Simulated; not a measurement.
# AlP: thermal expansion from first principles

AlP (space group F4̄3m, No. 216); a = 5.505 Å. Computed with PBE phonons from Quantum ESPRESSO in the quasi-harmonic approximation.

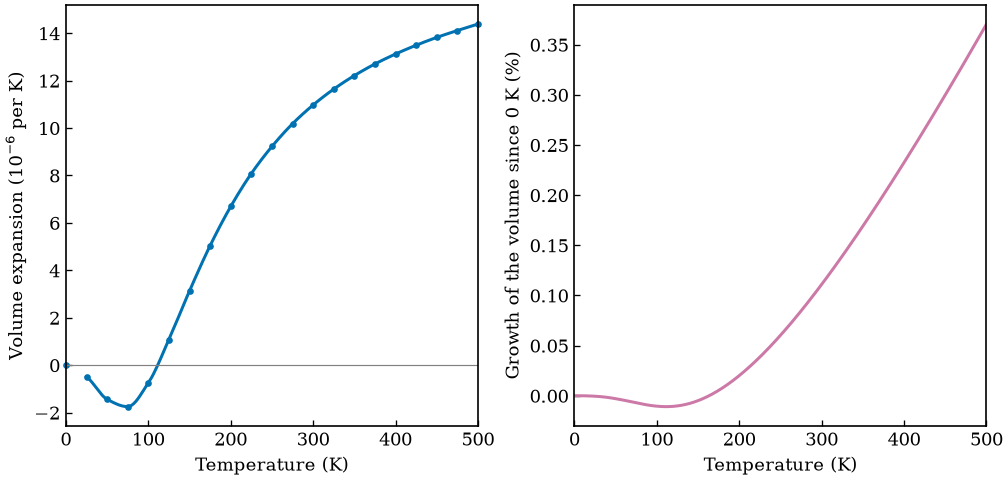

At 300 K the volume grows by 11.0 × 10⁻⁶ per kelvin, which is 3.7 × 10⁻⁶ for a length. Below about 110 K the coefficient is negative: there the crystal contracts as it warms. From 0 to 500 K the volume grows by 0.37 % in all. These are quasi-harmonic values: phonons at several volumes, no other anharmonic effects.

Wall times in the study that this comes from, which may hold more runs than are used here (PBE, AlP, cutoff 40 Ry), on shared hosts:

| program | run | atoms | k-mesh | supercell | hardware | runs | wall time |
| --- | --- | --- | --- | --- | --- | --- | --- |
| Quantum ESPRESSO's pw.x | SCF | 2 | 6×6×6 | – | 8 MPI ranks of Arm Neoverse V2 | 1 | 1.4 s |
| Quantum ESPRESSO's pw.x | cell relaxation | 2 | 8×8×8 | – | 8 MPI ranks of Arm Neoverse V2 | 1 | 5.3 s |
| Quantum ESPRESSO's pw.x | SCF | 2 | 8×8×8 | – | 8 MPI ranks of Arm Neoverse V2 | 6 | 1.8 to 2 s each |
| Quantum ESPRESSO's ph.x | phonons by linear response | 2 | 8×8×8 | – | 8 MPI ranks of Arm Neoverse V2 | 6 | 15 to 17 s each |
| Quantum ESPRESSO's pw.x | SCF | 54 in the unit cell | 2×2×2 | 3×3×3 | 4 MPI ranks of Arm Neoverse V2 | 7 | 9.9 to 12 min each |

Each time is that of one step. Some steps read the files of earlier runs, which need not all be listed here.

[This study's Quantum ESPRESSO runs used version 7.5.]
